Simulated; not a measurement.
# Charge state −1 of N_Al in AlN (F-43m), part 2 of 2

How does the lattice of AlN (F-43m) respond to N_Al at charge −1, and which states lie at the filling edge? The model is a cell of 54 host atoms with 1 Al taken out and 1 N put in.

Plane-wave PAW DFT, r2SCAN; relaxation and single points of a defect supercell at fixed charge in a uniform background.

So far: The starting structure; Geometry, r2SCAN.

### Step 2. Geometry, r2SCAN (continued)

Level of this step: plane-wave PAW DFT, r2SCAN; relaxation of all atoms of a defect supercell at fixed charge in a uniform background.

The steps of the relaxation:

```csv
step,energy less that of the first step (eV),largest force component (eV/Å)
1,0.0000,3.8171
2,-1.8034,1.7790
3,-2.7956,0.4933
4,-2.8929,0.3453
5,-2.9279,0.4210
6,-3.0073,0.5136
7,-3.0727,0.3625
8,-3.0926,0.9201
9,-3.1483,0.3526
10,-3.2304,0.5051
11,-3.2218,0.7389
12,-3.2611,0.1432
13,-3.2733,0.1406
14,-3.2738,0.3112
15,-3.2661,0.8629
16,-3.2879,0.0729
17,-3.2903,0.0330
18,-3.2907,0.0201
19,-3.2908,0.0084
```

Relaxation steps 11, 15 were tried and not accepted.

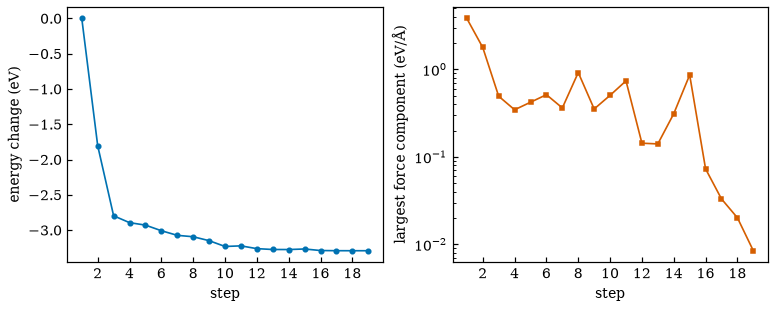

Energy and largest force along the relaxation.

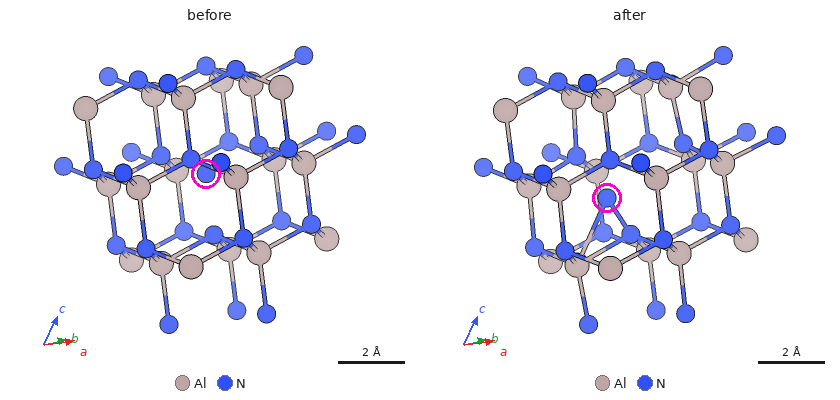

Before and after: the atoms that start within 5 Å of the centre. N35, which moves most, is ringed if it is among them.

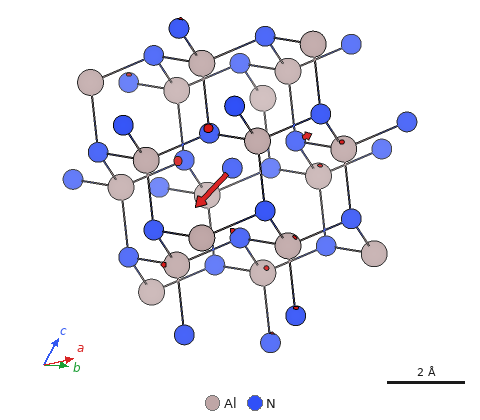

Displacements in the relaxation from the typed sites near the centre, exaggerated, the mean shift taken out; the longest in the cell stands for 0.90 Å.

The atoms that moved most (Å, from the sites as typed, ahead of the random displacement, the mean shift of all atoms taken out):

```csv
atom,dx,dy,dz,length
N35,-0.624,-0.623,-0.199,0.904
N18,0.135,-0.140,-0.067,0.206
N30,-0.139,0.134,-0.067,0.205
N36,0.115,0.115,0.110,0.196
Al33,-0.039,-0.038,-0.090,0.106
N34,0.017,0.017,-0.094,0.097
N50,0.048,0.024,-0.022,0.058
N20,0.024,0.048,-0.022,0.058
```

The largest force component ends at 0.0084 eV/Å, within the tolerance of 0.02 eV/Å. The energy fell by 3.29 eV, counted from the randomly displaced start.

Neighbours of N35 at the end:

```csv
atom,distance (Å)
N34,1.357
N30,2.172
N18,2.173
Al33,2.265
Al29,2.569
Al17,2.570
N16,2.871
N28,2.871
```

Among the atoms that came to bonding distance: N34–N35 1.36 Å (from 1.89).

### Step 3. Levels and charges at this geometry

The relaxed structure is kept and the sampling changed to a 2×2×2 shifted mesh. This run also reports how far each state near the gap is spread, and the spin density at the nuclei.

The sampling is now a 2×2×2 shifted mesh.

qm1_M1.point/input.yaml reads:

```yaml
crystal:
  checkpoint: "../qm1_M1.relax.run"
  host: checkpoint
total_charge: -1
basis:
  ecutwfc: 500
  xc_grid: 2
hamiltonian:
  xc: r2scan
kpoints:
  mp_grid: { grid: [2, 2, 2], shift: [0.5, 0.5, 0.5] }
magnetization:
  spin_polarized: true
  initial_magnetization: 1
  spin_locking: { lock_magnetization: hard }
scf:
  occupations: { method: fermi_dirac, width: 0.01 }
  max_iter: 80
output:
  forces: true
  eigenvalues: true
  charged_corrections:
    epsilon: 4.64
    static_epsilon: 8.52
    defect_position: [0.333333, 0.666667, 0.666667]
  eigenstates: { localisation: true }
  populations: true
  efg: {}
checkpoint:
  read: "../qm1_M1.relax.run"
  write: "../qm1_M1.point.run"
  compress: false
  write_wavefunctions: false
  write_every: 100000
```

The run is started by

```console
dft run input.yaml --threads 4 --pin off --max-ram 7536MiB --backend cpu --events-out ev --progress --plain --runs-dir out
```

Numbers of over 12 decimals in the logs are rounded to 6 here.

Output:

```text
[...]
crystal.checkpoint: the structure is that of <dir>, a `relax` run, at its step 19: its result, under r2scan at a charge of -1 e; 54 atoms read, 0 with a starting moment; crystal.structure_sha256 for this input is
[...]
Crystal: 54 atoms, lattice volume = 563.217 Å³
Basis set: ecut = 500 eV, 14331 PW (Γ), exchange–correlation on 144×144×144 points (8 copies of the dense FFT grid, shifted against one another)
Bands: 164, of which v1, the nominal top of the filled ones, is band 110 counted from 1 (109 counted from 0)
Symmetry: 1 space group operations
[...]
k-points: 4 of 8 (time reversal used)
[...]
Stability of the state it starts from, as read at its close in the collinear treatment: not read, because the mixer in use, unlike msr1, does not test its closes by its own steps (another_mixer); its run was given moments
Starting moments: Σ|m| = 1 μB on 54 of 54 sites; this step starts from the density that it was given
[...]
SCF iter  10: F=-24892.967505 eV  HF=-24892.967505 eV  |F-HF|=2.96e-8  |Δ(HF+E_count)|=   1.35e-7  Δρ=1.86e-6 (↑1.86e-6 ↓1.84e-6)  dr2=5.60e-8  dr2_τ=6.67e-10  dr2_m=9.53e-10  M=1.000 μB ∫|m|=1.105 μB  ethr=4.57e-11  ⟨swp⟩=10.6  Hψ=6120  notcnv=0
SCF 1 converged in 10 iterations: F = -24892.967505 eV  dr2 = 5.60e-8
[...]
this state was not tested for a lower state beside it, because the mixer in use, unlike msr1, does not test its closes by its own steps (another_mixer; see scf.mixing.algorithm and scf.lower_state_search)
SCF converged after 10 iterations
Magnetization: 1.0000 μB (110.0000 up, 109.0000 down)
Absolute magnetization: 1.1083 μB (∫|ρ↑−ρ↓|, with the PAW one-centre terms)
[...]
Per-site moments (μB) at R_I (Å): [(-1.0293366733292966e-5, 0.778231), (0.000146089, 0.779201), (8.525243763774438e-5, 0.776233), [... 51 left out ...]
Free energy (F): -24892.967505 eV
[...]
Internal energy: -24892.967505 eV  (E = F + TS)
E sigma→0 (E₀):  -24892.967505 eV
Fermi energy:    8.903397 (↑ 8.903441, ↓ 8.889935) eV
[...]
--- Forces (eV/Å), atoms counted from 1 ---
  atom   1  Al     0.02434679     0.05785220     0.05594957
  atom   2  N     -0.03193948    -0.03308292    -0.03232179
  [... 10 atoms left out ...]
  atom  13  Al    -0.02588898     0.06606797     0.07475444
  [... 3 atoms left out ...]
  atom  17  Al    -0.00758544     0.03835620     0.02822019
  atom  18  N     -0.00453996     0.25199959    -0.05679813
  [... 6 atoms left out ...]
  atom  25  Al     0.06423360    -0.02559693     0.07562868
  [... 3 atoms left out ...]
  atom  29  Al     0.03711247    -0.00623089     0.02800809
  atom  30  N      0.25246069    -0.00115268    -0.05519971
  atom  31  Al     0.03310642     0.03441136     0.04483700
  [... 2 atoms left out ...]
  atom  34  N      0.08779603     0.08873162     0.12039423
  atom  35  N     -0.22535625    -0.22518043     0.00145494
  atom  36  N     -0.12370097    -0.12494973    -0.09394142
  [... 18 atoms left out ...]
  max |Σ_I F_I| component: 3.93e-2 eV/Å
--- PAW observables at the nuclei: V_zz in 10²¹ V/m², potentials from the cell's mean, atoms counted from 1 ---
  [... 24 lines on atoms farther from the defect left out ...]
  atom  13  Al V_zz =    -1.584852   η = 0.6699   by run symmetry: allowed
            electrostatic potential = -1230.636917 V   contact ρ = 10063.751036 e/Å³   contact ρ_s (e/Å³): all electrons -0.022870, valence -0.021854
  [... 6 lines on atoms farther from the defect left out ...]
  atom  17  Al V_zz =    -1.599137   η = 0.1350   by run symmetry: allowed
[...]
atom  18  N  V_zz =    +4.221905   η = 0.0791   by run symmetry: allowed
[...]
atom  25  Al V_zz =    -1.576173   η = 0.6750   by run symmetry: allowed
[...]
atom  29  Al V_zz =    -1.595942   η = 0.1388   by run symmetry: allowed
[...]
atom  30  N  V_zz =    +4.247184   η = 0.0797   by run symmetry: allowed
[...]
atom  31  Al V_zz =    -2.862843   η = 0.1721   by run symmetry: allowed
[...]
atom  34  N  V_zz =    +5.726631   η = 0.3845   by run symmetry: allowed
[...]
atom  35  N  V_zz =    -8.846399   η = 0.8424   by run symmetry: allowed
[...]
atom  36  N  V_zz =    -1.784014   η = 0.0022   by run symmetry: allowed
[...]
--- Charged-cell corrections in eV (Makov–Payne, q = -1.000 e, ε = 4.640 of the electrons, 8.520 with the ions) ---
[...]
E_corr1          = +0.542689  (monopole, q²α_M/2εL)
  F Makov-Payne    = n/a  (the rows are of the electrons' constant alone; dft place-levels tells what screens the charge)
[...]
--- Band table (eV; the first three rows and the last of 8) ---
[...]
[... further k-points left out ...]
--- Löwdin populations: 54 sites ---
  site symbol       q [e]    m [muB]
     0     Al      1.8809    -0.0000
     1      N      6.0668     0.0002
  [... 10 atoms left out ...]
    12     Al      1.8783    -0.0012
  [... 3 atoms left out ...]
    16     Al      1.8689     0.0002
    17      N      5.9432     0.0810
  [... 6 atoms left out ...]
    24     Al      1.8783    -0.0012
  [... 3 atoms left out ...]
    28     Al      1.8689     0.0002
    29      N      5.9425     0.0802
    30     Al      1.8893     0.0000
  [... 2 atoms left out ...]
    33      N      5.5764     0.1241
    34      N      5.0573     0.6005
    35      N      6.1083     0.0171
  [... 18 atoms left out ...]
  spilling = 0.008649 (of n_electrons = 219.000000)
```

It took 1.8 min on 4 threads of Arm Neoverse V1, shared host; peak memory 2.9 GiB.

The column dr2 measures how far the density is from self-consistency, as an energy; F and HF (Harris–Foulkes) agree once it is small.

Under r2SCAN at a 2×2×2 shifted mesh the largest force component on this structure is 0.25 eV/Å, so it isn't at rest in these settings.

States next to the filling edge at the first k-point, on the run's own zero (eigenstates.tsv). The participation number counts the atoms that a state is spread over, of 54; bands count from 0.

```csv
spin,band,energy (eV),occupation,participation,largest share on,share
down,103,6.291,1.00,23.3,N2,0.08
down,104,6.551,1.00,9.7,N36,0.27
down,105,6.553,1.00,8.4,N36,0.30
down,106,7.045,1.00,9.6,N30,0.19
down,107,7.293,1.00,8.0,N36,0.23
down,108,7.959,1.00,4.5,N36,0.43
down,109,9.581,0.00,3.9,N35,0.47
down,110,9.967,0.00,4.7,N35,0.40
down,111,11.715,0.00,45.9,Al9,0.04
down,112,11.755,0.00,46.4,Al37,0.04
down,113,11.821,0.00,46.8,Al9,0.04
up,104,6.525,1.00,11.1,N36,0.24
up,105,6.536,1.00,8.8,N36,0.29
up,106,6.887,1.00,11.9,N30,0.16
up,107,6.956,1.00,8.6,N35,0.21
up,108,7.540,1.00,6.6,N36,0.28
up,109,8.143,1.00,6.5,N36,0.31
up,110,9.571,0.00,4.7,N35,0.39
up,111,11.703,0.00,46.2,Al21,0.03
up,112,11.732,0.00,45.5,Al37,0.04
up,113,11.810,0.00,46.9,Al9,0.04
up,114,12.001,0.00,48.1,N40,0.03
```

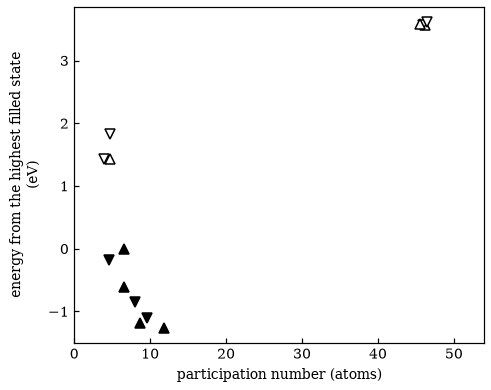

States next to the filling edge at the first k-point: energy against spread. Filled marks are occupied, open marks empty; triangles up and down are the spins.

Under r2SCAN at the first k-point of a 2×2×2 shifted mesh, the highest filled state is spin up, spread over 7 of 54 atoms, and the lowest empty one, 1.43 eV above it, is spin up, spread over 5 of 54 atoms.

Valence electrons by atom (Löwdin), nearest atoms first, with the excess over far atoms of the same element, which can also hold differences between inequivalent host sites (the log counts sites from 0):

```csv
atom,distance from the centre (Å),electrons,excess
N35,0.90,5.057,-1.011
N34,1.81,5.576,-0.492
N18,2.09,5.943,-0.126
N30,2.09,5.943,-0.126
N36,2.09,6.108,0.040
Al17,3.05,1.869,-0.013
Al29,3.05,1.869,-0.013
Al13,3.06,1.878,-0.003
```

The largest moments in the atoms' spheres: N35 0.32, N34 0.06, N18 0.06, N30 0.06, N32 0.02, N36 0.01 μB.

Isotropic hyperfine couplings from the contact spin densities (Fermi contact term with core polarisation, no dipolar part), the largest:

```csv
atom,isotope,distance from the centre (Å),contact spin density (e/Å³),A (MHz)
N35,14N,0.90,2.32,111.0
N18,14N,2.09,0.228,10.9
N30,14N,2.09,0.226,10.8
Al33,27Al,3.14,0.0472,8.2
Al17,27Al,3.05,-0.0342,-5.9
Al29,27Al,3.05,-0.0342,-5.9
N34,14N,1.81,0.109,5.2
Al13,27Al,3.06,-0.0229,-4.0
Al25,27Al,3.07,-0.0228,-3.9
N32,14N,4.70,0.0800,3.8
```

From the caveats of place-levels on the r2SCAN run of this state at a 2×2×2 shifted mesh, each cut to its opening words:

- charge −1 (1 μB): its alignment with the host at atomic sites is doubtful: the mean over the far sites moves by +0.1810 eV from their farther parts to their nearer, more than [...]
- charge −1 (1 μB): flagged: stability check not made

### Step 4. Summary of results

```json
{
 "charge": "−1",
 "total moment": "1.00 μB, locked in the input",
 "energy gained in the first finished relaxation of this state as set up": "3.29 eV, from the randomly displaced start",
 "largest displacement from the ideal sites": "0.90 Å",
 "neighbours of N35": "N 1.36, N 2.17, N 2.17, Al 2.27, Al 2.57, Al 2.57 Å",
 "correction by place-levels, image charge and alignment (r2SCAN)": "0.43 eV",
 "move of N35 off its site": "0.90 Å",
 "highest filled state at the first k-point": "spin up, spread over 7 of 54 atoms",
 "lowest empty state at the first k-point": "1.43 eV above it, spin up, spread over 5 of 54 atoms"
}
```

At charge −1 the cell relaxes by 3.29 eV from its start (a figure that depends in part on that start) in its first finished relaxation; after the last one (r2SCAN) atoms stand up to 0.90 Å from the ideal sites; at the first k-point the highest filled state is spread over 7 of 54 atoms and the lowest empty one lies 1.43 eV above it. place-levels (r2SCAN) holds charge −1 at 1 μB, and puts (0/−1) at 2.60 eV and (−1/−2) at 3.56 eV above the valence top, with a gap of 3.93 eV. The energy fell by 3.291 eV from the randomly displaced start; against the sites as typed, N35 ends farthest off, by 0.90 Å, once the mean shift is taken out. N35 ends 0.90 Å from where it was put, so the defect's name tells the start alone. Against a neutral run at the same places, place-levels reads the difference in charge as narrow (1.16 Å where it is widest against the cell, wide from 1.31 Å); the carrier so read can be that of either run. What this leaves open: r2SCAN makes the gap too small and tends to spread out bound carriers; force components of up to 0.25 eV/Å remain in a run at the final settings.

[Logs are printed without paths, hosts, clocks, repeated set-up lines and the standing remarks that a program may print on its own settings, such as how far it seeks lower states.]

[Hosts, paths, dates, database ids (printed as entryN), source tags and the programs' standing remarks are cut or masked in the printed files.]

[A defect's name tells the site on which it was built; relaxed atoms can leave that site.]

[For some hosts the program warned that the k-mesh of the response run may be too coarse for force constants and the static dielectric constant; such warnings are not shown here.]
